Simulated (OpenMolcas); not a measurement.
Multiconfigurational calculation, with input and output: Ni²⁺

Ni²⁺, among 8 point charges of −1.6 e at 1.7 Å, cube (Oh), whose field is part of the energies. Computed at this level: state-averaged CASSCF, active space 8 electrons in the shell 3d, basis ANO-RCC-VDZP, DKH2 scalar Hamiltonian, spin-orbit coupling by RASSI with atomic mean-field integrals (OpenMolcas).

Input file:
```
&GATEWAY
Coord
1

Ni 0.0 0.0 0.0
Basis=ANO-RCC-VDZP
Group=XYZ
NoMove
AngMom=0.0 0.0 0.0
AMFI
XField
4 Angstrom 0
0.981495 0.981495 0.981495 -1.600000
0.981495 0.981495 -0.981495 -1.600000
0.981495 -0.981495 0.981495 -1.600000
0.981495 -0.981495 -0.981495 -1.600000
&SEWARD
&RASSCF
FileOrb=start.orb
Symmetry=1
Spin=3
nActEl=8 0 0
Inactive=3 6
Ras2=5 0
CIRoot=10 10 1
SDav=10
CIMx=300
Iter=120 100
PrWF=0.3
OrbListing=Nothing
MaxOrb=0
>>> COPY $Project.JobIph JOB001
&RASSCF
FileOrb=start.orb
Symmetry=1
Spin=1
nActEl=8 0 0
Inactive=3 6
Ras2=5 0
CIRoot=15 15 1
SDav=15
CIMx=300
Iter=120 100
PrWF=0.3
OrbListing=Nothing
MaxOrb=0
>>> COPY $Project.JobIph JOB002
&RASSI
NrOfJobIphs=2 10 15
1 2 3 4 5 6 7 8 9 10
1 2 3 4 5 6 7 8 9 10 11 12 13 14 15
IphNames
JOB001
JOB002
EJob
SpinOrbit
DIPRint=1.0
SOCoupling=1000.0
Subsets=2
Property=9
'ANGMOM' 1 'ANGMOM' 2 'ANGMOM' 3 'MLTPL  1' 1 'MLTPL  1' 2 'MLTPL  1' 3
'AMFI' 1 'AMFI' 2 'AMFI' 3
SOProperty=3
'ANGMOM' 1 'ANGMOM' 2 'ANGMOM' 3
```

The file start.orb holds starting orbitals from an earlier step. A driver script formed the levels outside the program, from RASSI's spin-orbit matrix and the active-space energies, averaged over the components of each term or state.

Hardware: 1 CPU thread, shared host.

Run as:
```bash
OMP_NUM_THREADS=1 MOLCAS_MEM=1689 MOLCAS_PROJECT=a pymolcas a.inp > a.log  # once for each step of the input, in one work folder
```

The program's output (extracts):
```
--- SEWARD ---
Basis set label: NI.ANO-RCC...5S4P2D1F.

      Electronic valence basis set:
      ------------------
      Associated Effective Charge  28.000000 au
      Associated Actual Charge     28.000000 au
      Nuclear Model: Point charge

      Shell  nPrim  nBasis  Cartesian Spherical Contaminant
         s      21       5        X
         p      15       4        X
         d      10       2                 X
         f       6       1                 X
                  Relativistic Douglas-Kroll-Hess integrals:
                    - DKH order of Hamiltonian: 2
                    - DKH order of Properties : 0
                  Atomic mean-field integrals
--- RASSCF ---
Wave function specifications:
      -----------------------------

      Number of closed shell electrons          18
      Number of electrons in active shells       8
      Max number of holes in RAS1 space          0
      Max nr of electrons in RAS3 space          0
      Number of inactive orbitals                9
      Number of active orbitals                  5
      Number of secondary orbitals              20
      Spin quantum number                      1.0
      State symmetry                             1
Orbital specifications:
      -----------------------

      Symmetry species                           1   2
                                                ag  au
      Frozen orbitals                            0   0
      Inactive orbitals                          3   6
      Active orbitals                            5   0
      RAS1 orbitals                              0   0
      RAS2 orbitals                              5   0
      RAS3 orbitals                              0   0
      Secondary orbitals                         7  13
      Deleted orbitals                           0   0
      Number of basis functions                 15  19
      Number of CSFs                            10
      Number of root(s) required                10
      Iter CI   SX   CI       RASSCF       Energy    max ROT     max BLB   max BLB  Level Ln srch  Step   QN
          iter iter root      energy       change     param      element    value   shift minimum  type update
 Nr of preliminary CI iterations:   1
      Total energies have been shifted. Add                -1000.00 au
        1   1    6    0  -526.08922596    0.00E+00  -6.45E-02    4  11 1  3.12E-01*  0.86   0.00    SX    NO
        2   1    6    0  -526.14362814   -5.44E-02*  2.68E-02    6  12 2  1.78E-01*  1.08   0.00    SX    NO
        3   1    6    0  -526.15549182   -1.19E-02* -1.24E-02    4  11 1  5.96E-02*  0.98   0.00    SX    NO
        4   1    5    0  -526.15755390   -2.06E-03*  6.11E-03    5  11 2  3.00E-02*  1.02   0.00    SX    NO
        5   1    5    0  -526.15800733   -4.53E-04* -1.80E-03    5  12 1  1.26E-02*  1.00   0.74    QN   YES
        6   1    4    0  -526.15811650   -1.09E-04* -7.55E-04    4  11 1  2.83E-03*  1.01   1.18    QN   YES
        7   1    4    0  -526.15812927   -1.28E-05*  3.54E-04    6  13 1 -1.55E-03*  1.01   1.47    LS   YES
        8   1    5    0  -526.15813072   -1.45E-06* -2.35E-04    6  13 1 -1.20E-03*  1.01   1.00    QN   YES
        9   1    4    0  -526.15813160   -8.77E-07*  5.55E-05    8  15 1 -2.27E-04*  1.01   1.21    QN   YES
       10   1    3    0  -526.15813163   -3.11E-08* -2.36E-06    6  12 2 -2.50E-05   1.01   1.03    QN   YES
       11   1    3    0  -526.15813163   -3.52E-10  -8.17E-07    6  12 2 -8.49E-06   1.01   1.42    QN   YES
      Convergence after 11 iterations
       12   1    3    0  -526.15813163   -3.84E-11  -8.17E-07    5   8 2  2.62E-07   1.01   1.42    QN   YES
      Natural orbitals and occupation numbers for root  1
      sym 1:   1.062281   1.062281   2.000000   1.937719   1.937719
      Natural orbitals and occupation numbers for root  2
      sym 1:   1.086098   1.913902   1.913902   1.086098   2.000000
      Natural orbitals and occupation numbers for root  3
      sym 1:   1.945976   1.054024   1.945976   1.054024   2.000000
::    RASSCF root number  1 Total energy:  -1526.20380706
::    RASSCF root number  2 Total energy:  -1526.20380706
::    RASSCF root number  3 Total energy:  -1526.20380706
::    RASSCF root number  4 Total energy:  -1526.17846849
::    RASSCF root number  5 Total energy:  -1526.17846849
::    RASSCF root number  6 Total energy:  -1526.17846849
::    RASSCF root number  7 Total energy:  -1526.14746082
::    RASSCF root number  8 Total energy:  -1526.09567627
::    RASSCF root number  9 Total energy:  -1526.09567627
::    RASSCF root number 10 Total energy:  -1526.09567627
--- RASSCF ---
Wave function specifications:
      -----------------------------

      Number of closed shell electrons          18
      Number of electrons in active shells       8
      Max number of holes in RAS1 space          0
      Max nr of electrons in RAS3 space          0
      Number of inactive orbitals                9
      Number of active orbitals                  5
      Number of secondary orbitals              20
      Spin quantum number                      0.0
      State symmetry                             1
Orbital specifications:
      -----------------------

      Symmetry species                           1   2
                                                ag  au
      Frozen orbitals                            0   0
      Inactive orbitals                          3   6
      Active orbitals                            5   0
      RAS1 orbitals                              0   0
      RAS2 orbitals                              5   0
      RAS3 orbitals                              0   0
      Secondary orbitals                         7  13
      Deleted orbitals                           0   0
      Number of basis functions                 15  19
      Number of CSFs                            15
      Number of root(s) required                15
      Iter CI   SX   CI       RASSCF       Energy    max ROT     max BLB   max BLB  Level Ln srch  Step   QN
          iter iter root      energy       change     param      element    value   shift minimum  type update
 Nr of preliminary CI iterations:   1
      Total energies have been shifted. Add                -1000.00 au
        1   1    3    0  -526.07393302    0.00E+00   2.27E-03    4  11 1 -1.10E-02*  1.01   0.00    SX    NO
        2   1    5    0  -526.07404620   -1.13E-04*  5.51E-04    6  12 2 -7.95E-03*  1.00   0.00    SX    NO
        3   1    5    0  -526.07406336   -1.72E-05*  3.98E-04    4  11 1 -1.92E-03*  1.00   0.00    SX    NO
        4   1    5    0  -526.07406628   -2.92E-06* -1.08E-04    6  12 2 -1.28E-03*  1.00   0.00    SX    NO
        5   1    4    0  -526.07406681   -5.32E-07*  5.22E-05    4  11 1 -3.66E-04*  1.00   0.72    QN   YES
        6   1    4    0  -526.07406694   -1.23E-07*  1.14E-05    4  11 1 -5.04E-05   1.00   1.07    QN   YES
        7   1    3    0  -526.07406694   -3.85E-09  -4.71E-06    6  12 2 -1.42E-05   1.00   1.39    QN   YES
      Convergence after  7 iterations
        8   1    3    0  -526.07406694   -5.25E-10  -4.71E-06    6  13 1  4.60E-06   1.00   1.39    QN   YES
      Natural orbitals and occupation numbers for root  1
      sym 1:   2.000000   1.269823   1.730202   1.269572   1.730403
      Natural orbitals and occupation numbers for root  2
      sym 1:   1.269914   1.730535   1.730135   1.269416   2.000000
      Natural orbitals and occupation numbers for root  3
      sym 1:   1.269652   1.269827   2.000000   1.730330   1.730191
::    RASSCF root number  1 Total energy:  -1526.12305704
::    RASSCF root number  2 Total energy:  -1526.12305704
::    RASSCF root number  3 Total energy:  -1526.12305704
::    RASSCF root number  4 Total energy:  -1526.11782099
::    RASSCF root number  5 Total energy:  -1526.11782099
::    RASSCF root number  6 Total energy:  -1526.07725055
::    RASSCF root number  7 Total energy:  -1526.07725055
::    RASSCF root number  8 Total energy:  -1526.07725055
::    RASSCF root number  9 Total energy:  -1526.06644322
::    RASSCF root number 10 Total energy:  -1526.06644322
::    RASSCF root number 11 Total energy:  -1526.06644322
::    RASSCF root number 12 Total energy:  -1526.06399171
::    RASSCF root number 13 Total energy:  -1526.05428977
::    RASSCF root number 14 Total energy:  -1526.05428977
::    RASSCF root number 15 Total energy:  -1525.90253843
--- RASSI ---
SPIN-FREE ENERGIES:
  (Shifted by EMIN (a.u.) =      -1526.2038070578)

 SF State       Relative EMIN(au)   Rel lowest level(eV)    D:o, cm**(-1)      L_eff

     1             0.0000000000        0.0000000000              0.0000         3.0
     2             0.0000000000        0.0000000000              0.0000         3.0
     3             0.0000000000        0.0000000000              0.0000         3.0
     4             0.0253385723        0.6894976770           5561.1738         3.0
     5             0.0253385723        0.6894976770           5561.1738         3.0
     6             0.0253385723        0.6894976770           5561.1738         3.0
     7             0.0563462400        1.5332592990          12366.5702         3.0
    11             0.0807500188        2.1973199501          17722.5806         2.2
    12             0.0807500188        2.1973199501          17722.5806         2.2
    13             0.0807500188        2.1973199501          17722.5806         2.2
    14             0.0859860684        2.3398001181          18871.7607         2.6
    15             0.0859860684        2.3398001181          18871.7607         2.6
    10             0.1081307841        2.9423885314          23731.9640         1.0
     8             0.1081307841        2.9423885314          23731.9640         1.0
     9             0.1081307841        2.9423885314          23731.9640         1.0
    16             0.1265565065        3.4437779792          27775.9426         3.8
    17             0.1265565065        3.4437779792          27775.9426         3.8
    18             0.1265565065        3.4437779792          27775.9426         3.8
    19             0.1373638415        3.7378605463          30147.8785         4.0
    20             0.1373638415        3.7378605463          30147.8785         4.0
    21             0.1373638415        3.7378605463          30147.8785         4.0
    22             0.1398153444        3.8045693397          30685.9212         3.9
    23             0.1495172831        4.0685725418          32815.2506         3.6
    24             0.1495172836        4.0685725546          32815.2507         3.6
    25             0.3012686274        8.1979369833          66120.8209         0.3
     Dipole printing threshold changed to   1.00000000E+00
Eigenvalues of complex Hamiltonian:
   -----------------------------------
  (Shifted by EMIN (a.u.) =      -1526.2038070578)

 SO State       Relative EMIN(au)   Rel lowest level(eV)    D:o, cm**(-1)     J-value

     1            -0.0047179214        0.0000000000              0.0000         3.2
     2            -0.0026981552        0.0549606387            443.2874         3.3
     3            -0.0026981552        0.0549606387            443.2874         3.3
     4            -0.0026981552        0.0549606387            443.2874         2.2
     5             0.0010266244        0.1563170559           1260.7821         2.5
     6             0.0010266244        0.1563170559           1260.7821         2.7
     7             0.0018560337        0.1788864306           1442.8164         2.4
     8             0.0018560337        0.1788864306           1442.8164         2.4
     9             0.0018560337        0.1788864306           1442.8164         2.4
    10             0.0248370096        0.8042306436           6486.5576         2.6
    11             0.0248370096        0.8042306436           6486.5576         2.7
    12             0.0248370096        0.8042306436           6486.5576         2.6
    13             0.0255096706        0.8225346810           6634.1896         2.4
    14             0.0255096706        0.8225346810           6634.1896         2.4
    15             0.0256103910        0.8252754225           6656.2952         2.6
    16             0.0256103910        0.8252754225           6656.2952         2.5
    17             0.0256103910        0.8252754225           6656.2952         2.5
    18             0.0269442624        0.8615719122           6949.0461         2.4
    19             0.0566878397        1.6709358818          13477.0068         2.4
    20             0.0566878397        1.6709358818          13477.0068         2.4
    21             0.0566878397        1.6709358818          13477.0068         2.4
    22             0.0806530071        2.3230613090          18736.7531         1.9
    23             0.0806530071        2.3230613090          18736.7531         1.9
    24             0.0806530071        2.3230613090          18736.7531         1.4
    25             0.0853287431        2.4502945677          19762.9585         2.2
    26             0.0853287431        2.4502945676          19762.9585         1.8
    27             0.1071599121        3.0443509390          24554.3463         1.1
    28             0.1071599121        3.0443509390          24554.3463         1.8
    29             0.1071599121        3.0443509390          24554.3463         1.8
    30             0.1073719918        3.0501219234          24600.8924         1.2
    31             0.1073719918        3.0501219234          24600.8924         2.0
    32             0.1096471248        3.1120314441          25100.2263         0.9
    33             0.1096471248        3.1120314441          25100.2263         0.8
    34             0.1096471248        3.1120314441          25100.2263         0.7
    35             0.1108476341        3.1446989687          25363.7077         0.1
    36             0.1267606282        3.5777135967          28856.2062         2.9
    37             0.1267606282        3.5777135967          28856.2062         2.9
    38             0.1267606282        3.5777135967          28856.2062         3.3
    39             0.1374415285        3.8683557008          31200.3929         1.6
    40             0.1374415285        3.8683557008          31200.3929         3.8
    41             0.1374415285        3.8683557008          31200.3929         3.8
Weights of the five most important spin-orbit-free states for each spin-orbit state.

 SO State  Total energy (au)           Spin-free states, spin, and weights
 -------------------------------------------------------------------------------------------------------
    1        -0.004718       1 1.0  0.3331    3 1.0  0.3331    2 1.0  0.3331   22 0.0  0.0005   10 1.0  0.0000
    2        -0.002698       2 1.0  0.4890    3 1.0  0.4737    1 1.0  0.0247    4 1.0  0.0058    6 1.0  0.0053
    3        -0.002698       1 1.0  0.4888    3 1.0  0.4588    2 1.0  0.0399    4 1.0  0.0058    5 1.0  0.0052
    4        -0.002698       1 1.0  0.4739    2 1.0  0.4585    3 1.0  0.0550    5 1.0  0.0059    6 1.0  0.0057
    5         0.001027       3 1.0  0.5290    1 1.0  0.2138    2 1.0  0.2100    5 1.0  0.0218    6 1.0  0.0197
    6         0.001027       2 1.0  0.4252    1 1.0  0.4214    3 1.0  0.1063    4 1.0  0.0264    6 1.0  0.0106
    7         0.001856       3 1.0  0.4679    2 1.0  0.3042    1 1.0  0.2123    4 1.0  0.0071    6 1.0  0.0046
    8         0.001856       3 1.0  0.4806    1 1.0  0.3063    2 1.0  0.1975    4 1.0  0.0070    5 1.0  0.0045
    9         0.001856       2 1.0  0.4827    1 1.0  0.4658    3 1.0  0.0360    5 1.0  0.0072    6 1.0  0.0069
   10         0.024837       4 1.0  0.5036    6 1.0  0.4029    5 1.0  0.0810    3 1.0  0.0058    2 1.0  0.0047
   11         0.024837       6 1.0  0.4994    5 1.0  0.4612    4 1.0  0.0270    2 1.0  0.0061    1 1.0  0.0056
   12         0.024837       4 1.0  0.4570    5 1.0  0.4453    6 1.0  0.0853    3 1.0  0.0059    1 1.0  0.0048
```

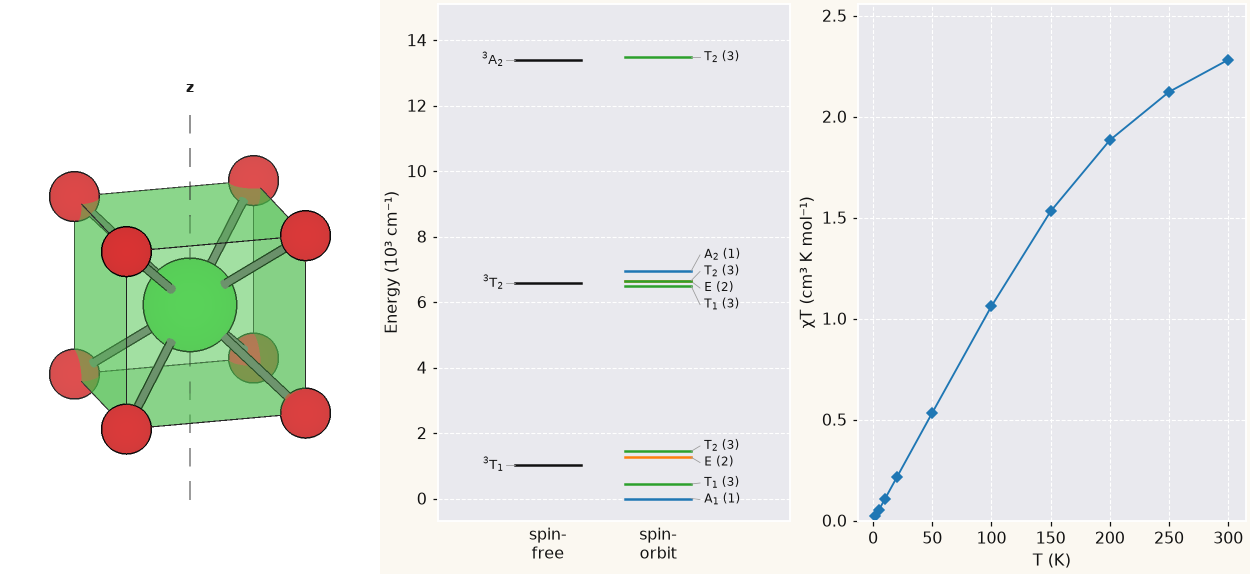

*Ni²⁺ (3d⁸) among 8 point charges of −1.6 e at 1.7 Å, arranged as: cube (Oh), with its levels and susceptibility. Labels give the representation in O, Td, D4 or D3 as the site allows (double group for half-integer spin) where it could be assigned and, in brackets, the degeneracy; spin-free states, where drawn, share the zero of the spin-orbit levels. Powder susceptibility by Van Vleck's formula.*

The ground level is A₁, non-degenerate, 100 % from states of spin multiplicity 3. The next level lies at 443 cm⁻¹ (T₁). The lowest spin-free state is ³T₁, from the free-ion F term; of the same spin there follow at 5,560 cm⁻¹ (³T₂) and 12,400 cm⁻¹ (³A₂) above it. χT is 0.0213 cm³ K mol⁻¹ at 2 K and 2.28 at 300 K, an effective moment of 4.27 μB.

Key numbers:

| quantity | value |
| --- | --- |
| outcome | converged |
| energy of the lowest spin-free term | −1526.20381 hartree |
| energy of the lowest spin-orbit level | −1526.20852 hartree |
| largest spread among components of a term | 0.0 cm⁻¹ |
| wall time | 5.3 s |

Notes:

Without dynamic correlation the splittings between terms come out too large, often by 20 to 50 %. Limits: point charges lack covalency, field too small at true ligand charges.
